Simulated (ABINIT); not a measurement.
## AgCl (Pm-3m): one start, several treatments of the self-energy

Wanted: the gap of AgCl (Pm-3m) under several approximations, with cost.

Program: ABINIT 10.8.3. Level of theory: LDA and many-body steps on it, plane waves. Results are calculated unless marked as measured.

**1. The structure**

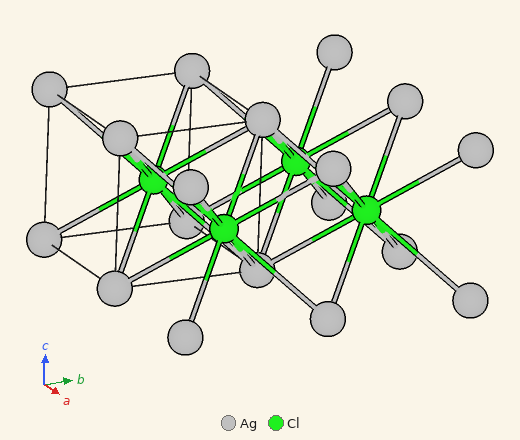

The starting structure, seen slightly off an axis (silver light grey, chlorine green). 2×2×1 cells are drawn. Some periodic images of atoms are drawn too.

The cell and positions are those that the Materials Project relaxed with its own functionals (PBE, PBE+U or r2SCAN), kept fixed. This is not the form that AgCl usually takes at ambient conditions.

**2. Empty states on the mesh, 4×4×4 mesh, 141 bands**

This step: ABINIT 10.8.3; DFT, LDA, plane waves, norm-conserving pseudopotentials.

The sums over transitions need many empty states on a uniform mesh; this step solves for them.

Input file run.abi:

```
acell 3*1.0 Angstrom
rprim 
  3.433973000000 0.000000000000 0.000000000000
  0.000000000000 3.433973000000 0.000000000000
  0.000000000000 0.000000000000 3.433973000000
ntypat 2
znucl 47 17
natom 2
typat 1 2
xred 
  0.000000000000 0.000000000000 0.000000000000
  0.500000000000 0.500000000000 0.500000000000
pp_dirpath "pseudos"
pseudos "Ag.upf, Cl.upf"
ecut 39
ngkpt 4 4 4
nshiftk 1
shiftk 0 0 0
kptopt 1
chksymbreak 0
irdden 1
istwfk *1
nband 141
prtvol 0
optdriver 6
gwr_task "HDIAGO"
paral_kgb 0
occopt 1
indata_prefix "in"
outdata_prefix "out"
tmpdata_prefix "tmp"
```

The run is started by

```bash
$ OMP_NUM_THREADS=1 mpirun -n 4 abinit run.abi > log
```

What it wrote:

```text
.Version 10.8.3 of ABINIT. v10.8.2 released Aug 2026.

 Symmetries : space group Pm -3 m (#221); Bravais cP (primitive cubic)
[... echo of the input left out ...]
== DATASET  1 ==================================================================
-   mpi_nproc: 4, omp_nthreads: 1 (-1 if OMP is not activated)

--- !DatasetInfo
iteration_state: {dtset: 1, }
dimensions: {natom: 2, nkpt: 10, mband: 141, nsppol: 1, nspinor: 1, nspden: 1, mpw: 3197, }
cutoff_energies: {ecut:  39.0, pawecutdg:  -1.0, }
[...]
Indirect band gap semiconductor
 Fundamental gap:     0.273 (eV)
   VBM:     4.514 (eV) at k: [ 5.0000E-01,  0.0000E+00,  0.0000E+00]
   CBM:     4.787 (eV) at k: [ 0.0000E+00,  0.0000E+00,  0.0000E+00]
 Direct gap:         1.787 (eV) at k: [ 0.0000E+00,  0.0000E+00,  0.0000E+00]

== END DATASET(S) ==============================================================
================================================================================

 -outvars: echo values of variables after computation  --------
           etotal      0.0000000000E+00
            nband         141
             nkpt          10
          spgroup         221
 [... the other variables as echoed above ...]

 Calculation completed.
```

Wall time 66 s (4 MPI ranks of Arm Neoverse V2, shared host); peak memory 2.4 GiB; 4.4 min of CPU time.

This step gave:

| Property | Result |
| --- | --- |
| gap | 0.2732 eV |
| k of the valence top | 0.5, 0, 0 |
| k of the conduction bottom | 0, 0, 0 |
| least direct gap | 1.787 eV |
| k points computed | 10 |
| lowest point of the top converged band, above the valence top | 106.5459 eV |

On this mesh the gap is 0.273 eV.

The density comes from a self-consistent run that is not shown.

**3. Screening, 4×4×4 mesh, 62 bands, screening to 141.5 eV**

The RPA dielectric matrix is built and inverted for each q.

This step: RPA screening on LDA, plane waves, norm-conserving pseudopotentials.

Edit run.abi of step 2 so:

```diff
@@ -20,10 +20,11 @@
 chksymbreak 0
-irdden 1
 istwfk *1
-nband 141
-prtvol 0
-optdriver 6
-gwr_task "HDIAGO"
-paral_kgb 0
 occopt 1
+irdwfk 1
+optdriver 3
+nband 62
+ecuteps 5.2
+inclvkb 2
+awtr 1
+symchi 1
 indata_prefix "in"
```

What it wrote:

```text
.Version 10.8.3 of ABINIT. v10.8.2 released Aug 2026.

 Symmetries : space group Pm -3 m (#221); Bravais cP (primitive cubic)
[... echo of the input left out ...]
== DATASET  1 ==================================================================
-   mpi_nproc: 4, omp_nthreads: 1 (-1 if OMP is not activated)

--- !DatasetInfo
iteration_state: {dtset: 1, }
dimensions: {natom: 2, nkpt: 10, mband: 62, nsppol: 1, nspinor: 1, nspden: 1, mpw: 3197, }
cutoff_energies: {ecut:  39.0, pawecutdg:  -1.0, }
electrons: {nelect:   2.60000000E+01, charge:   0.00000000E+00, occopt:   1.00000000E+00, tsmear:   1.00000000E-02, }

 SCREENING: Calculation of the susceptibility and dielectric matrices

 Based on a program developped by R.W. Godby, V. Olevano, G. Onida, and L. Reining.
 Incorporated in ABINIT by V. Olevano, G.-M. Rignanese, and M. Torrent.
.Using double precision arithmetic ; gwpc =  8

[... cell and pseudopotentials left out ...]
--------------------------------------------------------------------------------

 ==== K-mesh for the wavefunctions ====
 Number of points in the irreducible wedge :    10
[... list of points left out ...]
 Together with 48 symmetry operations and time-reversal symmetry
 yields    64 points in the full Brillouin Zone.

 ==== Q-mesh for the screening function ====
 Number of points in the irreducible wedge :    10
[... list of points left out ...]
 Together with 48 symmetry operations and time-reversal symmetry
 yields    64 points in the full Brillouin Zone.

 setmesh: FFT mesh size selected  =    25x   25x   25
          total number of points  =        15625

 vcoul_init : cutoff-mode = AUXILIARY_FUNCTION
 q-points for optical limit:   1
     1)      0.000010    0.000020    0.000030

- screening: taking advantage of time-reversal symmetry
- Maximum band index for partially occupied states nbvw = 13
- Remaining bands to be divided among processors   nbcw = 49
- Number of bands treated by each node ~12

 Number of electrons calculated from density =   26.0000; Expected =   26.0000
 average of density, n =  0.095145
 r_s =    1.3589
 omega_plasma =   29.7542 [eV]

 calculating chi0 at frequencies [eV] :
  1    0.000000E+00    0.000000E+00
  2    0.000000E+00    2.975423E+01

--------------------------------------------------------------------------------
  q-point number  1        q = ( 0.000000, 0.000000, 0.000000) [r.l.u.]
--------------------------------------------------------------------------------
[... chi0 elements left out ...]
 For q-point:  0.000010 0.000020 0.000030
  dielectric constant =   8.3489
  dielectric constant without local fields =   8.8009

  Average fulfillment of the sum rule on Im[epsilon] for q-point    1 :     48.36  [%]
[... wings left out ...]
  q-point number  2        q = ( 0.250000, 0.000000, 0.000000) [r.l.u.]
--------------------------------------------------------------------------------
[... chi0 elements left out ...]
  Average fulfillment of the sum rule on Im[epsilon] for q-point    2 :     65.41  [%]

 [... 8 further q-points ...]
```

Elapsed: 13 s, on 4 MPI ranks; peak memory 0.61 GiB; 52 s of CPU time.

Numbers from this step:

```
ε∞ with local fields, on this mesh, along the program's q direction : 8.349
the same without local fields                                       : 8.801
plasma frequency                                                    : 29.75 eV
plane waves in the screening matrix                                 : 171
```

Local fields lower ε∞ by 5 %. On a Γ-centred mesh this coarse the value itself is usually too large, while a short band sum pulls it down.

**4. G0W0, Godby-Needs plasmon pole**

The self-energy is evaluated for the states that the input lists, and the levels follow from it, in one-shot runs by the linearised quasiparticle equation.

This step: G0W0 on LDA, plane waves, norm-conserving pseudopotentials.

Edit run.abi of step 3 so:

```diff
@@ -23,8 +23,17 @@
 irdwfk 1
-optdriver 3
+optdriver 4
 nband 62
+gwcalctyp 0
+ecutsigx 39
+symsigma 1
+nkptgw 2
+kptgw 
+  0.5000000000 0.0000000000 0.0000000000
+  0.0000000000 0.0000000000 0.0000000000
+bdgw 
+  12 15
+  11 16
 ecuteps 5.2
-inclvkb 2
-awtr 1
-symchi 1
+irdscr 1
+ppmodel 1
 indata_prefix "in"
```

What it wrote:

```text
.Version 10.8.3 of ABINIT. v10.8.2 released Aug 2026.

 Symmetries : space group Pm -3 m (#221); Bravais cP (primitive cubic)
[... echo of the input left out ...]
== DATASET  1 ==================================================================
-   mpi_nproc: 4, omp_nthreads: 1 (-1 if OMP is not activated)

--- !DatasetInfo
iteration_state: {dtset: 1, }
dimensions: {natom: 2, nkpt: 10, mband: 62, nsppol: 1, nspinor: 1, nspden: 1, mpw: 3197, }
cutoff_energies: {ecut:  39.0, pawecutdg:  -1.0, }
electrons: {nelect:   2.60000000E+01, charge:   0.00000000E+00, occopt:   1.00000000E+00, tsmear:   1.00000000E-02, }

 SIGMA: Calculation of the GW corrections

 Based on a program developped by R.W. Godby, V. Olevano, G. Onida, and L. Reining.
 Incorporated in ABINIT by V. Olevano, G.-M. Rignanese, and M. Torrent.
.Using double precision arithmetic ; gwpc =  8

[... cell and pseudopotentials left out ...]
--------------------------------------------------------------------------------

 ==== K-mesh for the wavefunctions ====
 Number of points in the irreducible wedge :    10
[... list of points left out ...]
 Together with 48 symmetry operations and time-reversal symmetry
 yields    64 points in the full Brillouin Zone.

 ==== Q-mesh for screening function ====
 Number of points in the irreducible wedge :    10
[... list of points left out ...]
 Together with 48 symmetry operations and time-reversal symmetry
 yields    64 points in the full Brillouin Zone.

 vcoul_init : cutoff-mode = AUXILIARY_FUNCTION
 q-points for optical limit:   1
     1)      0.000010    0.000020    0.000030
 setmesh: FFT mesh size selected  =    40x   40x   40
          total number of points  =        64000

 Number of electrons calculated from density =   26.0000; Expected =   26.0000
 average of density, n =  0.095145
 r_s =    1.3589
 omega_plasma =   29.7542 [eV]

 === KS Band Gaps ===
  >>>> For spin  1
   Minimum direct gap =   1.7872 [eV], located at k-point      :   0.0000  0.0000  0.0000
   Fundamental gap    =   0.2732 [eV], Top of valence bands at :   0.5000  0.0000  0.0000
                                       Bottom of conduction at :   0.0000  0.0000  0.0000
 SIGMA fundamental parameters:
 PLASMON POLE MODEL  1
 number of plane-waves for SigmaX                 3191
 number of plane-waves for SigmaC and W            171
 number of plane-waves for wavefunctions          3191
 number of bands                                    62
 number of independent spin polarizations            1
 number of spinorial components                      1
 number of k-points in IBZ                          10
 number of q-points in IBZ                          10
 number of symmetry operations                      48
 number of k-points in BZ                           64
 number of q-points in BZ                           64
 number of frequencies for dSigma/dE                 9
 frequency step for dSigma/dE [eV]                0.25
 number of omega for Sigma on real axis              0
 max omega for Sigma on real axis  [eV]           0.00
 zcut for avoiding poles [eV]                     0.10

 EPSILON^-1 parameters (SCR file):
 dimension of the eps^-1 matrix on file            171
 dimension of the eps^-1 matrix used               171
 number of plane-waves for wavefunctions          3191
 number of bands                                    62
 number of q-points in IBZ                          10
 number of frequencies                               2
 number of real frequencies                          1
 number of imag frequencies                          1

 matrix elements of self-energy operator (all in [eV])

 Perturbative Calculation

--- !SelfEnergy_ee
iteration_state: {dtset: 1, }
kpoint     : [   0.500,    0.000,    0.000, ]
spin       : 1
KS_gap     :    4.617
QP_gap     :    5.981
Delta_QP_KS:    1.364
data: !SigmaeeData |
     Band     E0 <VxcDFT>   SigX SigC(E0)      Z dSigC/dE  Sig(E)    E-E0       E
       12   4.514 -18.976 -23.695   3.866   0.787  -0.271 -19.647  -0.671   3.844
       13   4.514 -18.976 -23.695   3.866   0.787  -0.271 -19.647  -0.671   3.844
       14   9.131 -10.713  -5.763  -4.107   0.822  -0.216 -10.019   0.694   9.824
       15   9.796 -14.024  -8.174  -4.628   0.797  -0.255 -13.051   0.973  10.769

--- !SelfEnergy_ee
iteration_state: {dtset: 1, }
kpoint     : [   0.000,    0.000,    0.000, ]
spin       : 1
KS_gap     :    1.787
QP_gap     :    3.291
Delta_QP_KS:    1.504
data: !SigmaeeData |
     Band     E0 <VxcDFT>   SigX SigC(E0)      Z dSigC/dE  Sig(E)    E-E0       E
       11   3.000 -14.227 -18.416   3.239   0.783  -0.278 -14.971  -0.744   2.257
       12   3.000 -14.227 -18.416   3.239   0.783  -0.278 -14.971  -0.744   2.257
       13   3.000 -14.227 -18.416   3.239   0.783  -0.278 -14.971  -0.744   2.257
       14   4.787 -11.879  -7.280  -3.670   0.819  -0.221 -11.119   0.760   5.548
       15  13.687 -12.371  -7.117  -4.190   0.817  -0.224 -11.502   0.869  14.556
       16  13.687 -12.371  -7.117  -4.190   0.817  -0.224 -11.502   0.869  14.556

== END DATASET(S) ==============================================================
================================================================================

 -outvars: echo values of variables after computation  --------
           etotal      0.0000000000E+00
            nband          62
             nkpt          10
          spgroup         221
 [... the other variables as echoed above ...]

 Calculation completed.
```

Wall time 5 s (4 MPI ranks); peak memory 0.66 GiB; 20 s of CPU time.

Numbers from this step:

* G0W0 gap on the points computed: 1.704 eV
* starting gap on the mesh: 0.2732 eV
* k of the valence top: 0.5, 0, 0
* k of the conduction bottom: 0, 0, 0
* Z at the valence top: 0.787
* Z at the conduction bottom: 0.819
* least direct G0W0 gap on the computed points: 3.291 eV

The gap on the mesh goes from 0.27 eV to 1.70 eV, a correction of +1.43 eV.

**5. G0W0, Hybertsen-Louie plasmon pole**

Edit run.abi of step 4 so:

```diff
@@ -37,3 +37,3 @@
 irdscr 1
-ppmodel 1
+ppmodel 2
 indata_prefix "in"
```

What it wrote:

```text
.Version 10.8.3 of ABINIT. v10.8.2 released Aug 2026.

 Symmetries : space group Pm -3 m (#221); Bravais cP (primitive cubic)
[... echo of the input left out ...]
== DATASET  1 ==================================================================
-   mpi_nproc: 4, omp_nthreads: 1 (-1 if OMP is not activated)

--- !DatasetInfo
iteration_state: {dtset: 1, }
dimensions: {natom: 2, nkpt: 10, mband: 62, nsppol: 1, nspinor: 1, nspden: 1, mpw: 3197, }
cutoff_energies: {ecut:  39.0, pawecutdg:  -1.0, }
electrons: {nelect:   2.60000000E+01, charge:   0.00000000E+00, occopt:   1.00000000E+00, tsmear:   1.00000000E-02, }

 SIGMA: Calculation of the GW corrections

 Based on a program developped by R.W. Godby, V. Olevano, G. Onida, and L. Reining.
 Incorporated in ABINIT by V. Olevano, G.-M. Rignanese, and M. Torrent.
.Using double precision arithmetic ; gwpc =  8

[... cell and pseudopotentials left out ...]
--------------------------------------------------------------------------------

 ==== K-mesh for the wavefunctions ====
 Number of points in the irreducible wedge :    10
[... list of points left out ...]
 Together with 48 symmetry operations and time-reversal symmetry
 yields    64 points in the full Brillouin Zone.

 ==== Q-mesh for screening function ====
 Number of points in the irreducible wedge :    10
[... list of points left out ...]
 Together with 48 symmetry operations and time-reversal symmetry
 yields    64 points in the full Brillouin Zone.

 vcoul_init : cutoff-mode = AUXILIARY_FUNCTION
 q-points for optical limit:   1
     1)      0.000010    0.000020    0.000030
 setmesh: FFT mesh size selected  =    40x   40x   40
          total number of points  =        64000

 Number of electrons calculated from density =   26.0000; Expected =   26.0000
[...]
number of omega for Sigma on real axis              0
 max omega for Sigma on real axis  [eV]           0.00
 zcut for avoiding poles [eV]                     0.10

 EPSILON^-1 parameters (SCR file):
 dimension of the eps^-1 matrix on file            171
 dimension of the eps^-1 matrix used               171
 number of plane-waves for wavefunctions          3191
 number of bands                                    62
 number of q-points in IBZ                          10
 number of frequencies                               2
 number of real frequencies                          1
 number of imag frequencies                          1

 matrix elements of self-energy operator (all in [eV])

 Perturbative Calculation

--- !SelfEnergy_ee
iteration_state: {dtset: 1, }
kpoint     : [   0.500,    0.000,    0.000, ]
spin       : 1
KS_gap     :    4.617
QP_gap     :    5.963
Delta_QP_KS:    1.347
data: !SigmaeeData |
     Band     E0 <VxcDFT>   SigX SigC(E0)      Z dSigC/dE  Sig(E)    E-E0       E
       12   4.514 -18.976 -23.695   3.649   0.848  -0.179 -19.883  -0.907   3.608
       13   4.514 -18.976 -23.695   3.649   0.848  -0.179 -19.883  -0.907   3.608
       14   9.131 -10.713  -5.763  -4.444   0.869  -0.151 -10.273   0.440   9.571
[...]
--- !SelfEnergy_ee
iteration_state: {dtset: 1, }
kpoint     : [   0.000,    0.000,    0.000, ]
spin       : 1
KS_gap     :    1.787
QP_gap     :    3.386
Delta_QP_KS:    1.598
data: !SigmaeeData |
     Band     E0 <VxcDFT>   SigX SigC(E0)      Z dSigC/dE  Sig(E)    E-E0       E
[...]
15  13.687 -12.371  -7.117  -4.335   0.868  -0.152 -11.573   0.798  14.485
       16  13.687 -12.371  -7.117  -4.335   0.868  -0.152 -11.573   0.798  14.485

== END DATASET(S) ==============================================================
================================================================================

 -outvars: echo values of variables after computation  --------
           etotal      0.0000000000E+00
            nband          62
             nkpt          10
          spgroup         221
 [... the other variables as echoed above ...]

 Calculation completed.
```

It took 4.9 s on 4 MPI ranks; peak memory 0.65 GiB.

Numbers from this step:

| Item | Value |
| --- | --- |
| G0W0 gap on the points computed | 1.571 eV |
| starting gap on the mesh | 0.2732 eV |
| k of the valence top | 0.5, 0, 0 |
| k of the conduction bottom | 0, 0, 0 |
| Z at the valence top | 0.848 |
| Z at the conduction bottom | 0.865 |
| least direct G0W0 gap on the computed points | 3.386 eV |

Against G0W0 in ABINIT (4×4×4 mesh, 62 bands, screening to 141.5 eV, Godby-Needs plasmon pole), the gap moves by −0.133 eV.

**6. G0W0, Engel-Farid plasmon pole**

Edit run.abi of step 5 so:

```diff
@@ -37,3 +37,3 @@
 irdscr 1
-ppmodel 2
+ppmodel 4
 indata_prefix "in"
```

What it wrote:

```text
.Version 10.8.3 of ABINIT. v10.8.2 released Aug 2026.

 Symmetries : space group Pm -3 m (#221); Bravais cP (primitive cubic)
[... echo of the input left out ...]
== DATASET  1 ==================================================================
-   mpi_nproc: 4, omp_nthreads: 1 (-1 if OMP is not activated)

--- !DatasetInfo
iteration_state: {dtset: 1, }
dimensions: {natom: 2, nkpt: 10, mband: 62, nsppol: 1, nspinor: 1, nspden: 1, mpw: 3197, }
cutoff_energies: {ecut:  39.0, pawecutdg:  -1.0, }
[...]
Band     E0 <VxcDFT>   SigX SigC(E0)      Z dSigC/dE  Sig(E)    E-E0       E
[...]
15  13.687 -12.371  -7.117  -4.215   0.826  -0.210 -11.513   0.858  14.545
       16  13.687 -12.371  -7.117  -4.215   0.826  -0.210 -11.513   0.858  14.545

== END DATASET(S) ==============================================================
================================================================================

 -outvars: echo values of variables after computation  --------
           etotal      0.0000000000E+00
            nband          62
             nkpt          10
          spgroup         221
 [... the other variables as echoed above ...]

 Calculation completed.
```

It took 3.6 s on 4 MPI ranks; peak memory 0.64 GiB.

Numbers from this step:

```yaml
g0w0_gap_on_the_points_computed: 1.578 eV
starting_gap_on_the_mesh: 0.2732 eV
k_of_the_valence_top: 0.5, 0, 0
k_of_the_conduction_bottom: 0, 0, 0
least_direct_g0w0_gap_on_the_computed_points: 3.234 eV
```

Against G0W0 in ABINIT (4×4×4 mesh, 62 bands, screening to 141.5 eV, Godby-Needs plasmon pole), the gap moves by −0.126 eV.

(Part 1 of 2 ends here.)

[Paths, hosts, dates, memory and timing lines, banners, echoed tables and standing remarks are left out of the program output.]

[Logs are printed without paths, hosts, clocks, repeated set-up lines and the standing remarks that a program may print on its own settings, such as how far it seeks lower states.]

[Runs of the session that timed out or met a known fault of the program may be left out.]

[Hosts, paths, dates, database ids (printed as entryN), source tags and the programs' standing remarks are cut or masked in the printed files.]

[G0W0 gaps are taken among the corrected bands and points alone; a level outside them can change the order at an edge.]

[Where the unnamed code stands beside ABINIT at settings called matched, ABINIT's density can come from a denser mesh and the files from another edition; pairs whose starting gaps differed by over 0.03 eV were left out, so agreement reads better than it is.]
